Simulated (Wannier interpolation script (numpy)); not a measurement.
# Anomalous Hall conductivity of GaFe₃ by two programs

GaFe₃, cubic, space group Fm3̄m (No. 225), a = 5.783 Å. The same cell went through two programs with PBE and spin–orbit coupling: the unnamed code with norm-conserving potentials and a cutoff of 860 eV, Quantum ESPRESSO with norm-conserving potentials and 1048 eV (self-consistent meshes 5 × 5 × 5 and 6 × 6 × 6). Both sets of Wannier functions (4 × 4 × 4 k-points) were summed by one script, so the plot compares the states and their Wannier functions, not the sum. Counted along the magnetisation, which points along a cube edge, with Fermi occupations at 300 K.

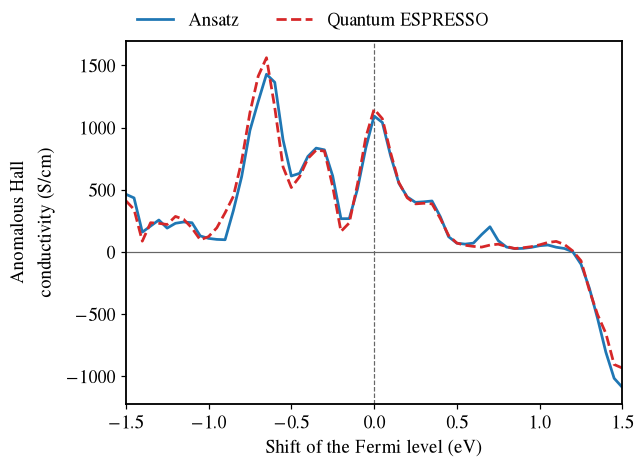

At the Fermi level the anomalous Hall conductivity is 1090 with the unnamed code and 1150 S/cm with Quantum ESPRESSO. Over the range shown the curves lie at most 218 S/cm apart, at −0.55 eV, or 14 % of the largest value. Only the intrinsic part is computed, which comes from the bands of the perfect crystal; scattering at impurities adds to it in experiment.

Measured cost of this study's runs, whether or not they are used above (PBE, spin-orbit, GaFe3, 4 atoms), on shared hosts:

| program | run | k-mesh | cutoff | hardware | wall time |
| --- | --- | --- | --- | --- | --- |
| Wannier interpolation script | sums over meshes up to 96×96×96 | 4×4×4 | 860 eV | 8 threads of Arm Neoverse V1 | 5 min |
| Quantum ESPRESSO's pw.x | SCF | 6×6×6 | 1047.6 eV | 8 MPI ranks of Arm Neoverse V1 | 1.8 min |
| Quantum ESPRESSO's pw.x | states at fixed density | 4×4×4 | 1047.6 eV | 8 MPI ranks of Arm Neoverse V1 | 3.8 min |
| Wannier interpolation script | sums over meshes up to 96×96×96 | 4×4×4 | 1047.6 eV | 8 threads of Arm Neoverse V1 | 4.2 min |

Each time is that of one step. Some steps read the files of earlier runs, which need not all be listed here.
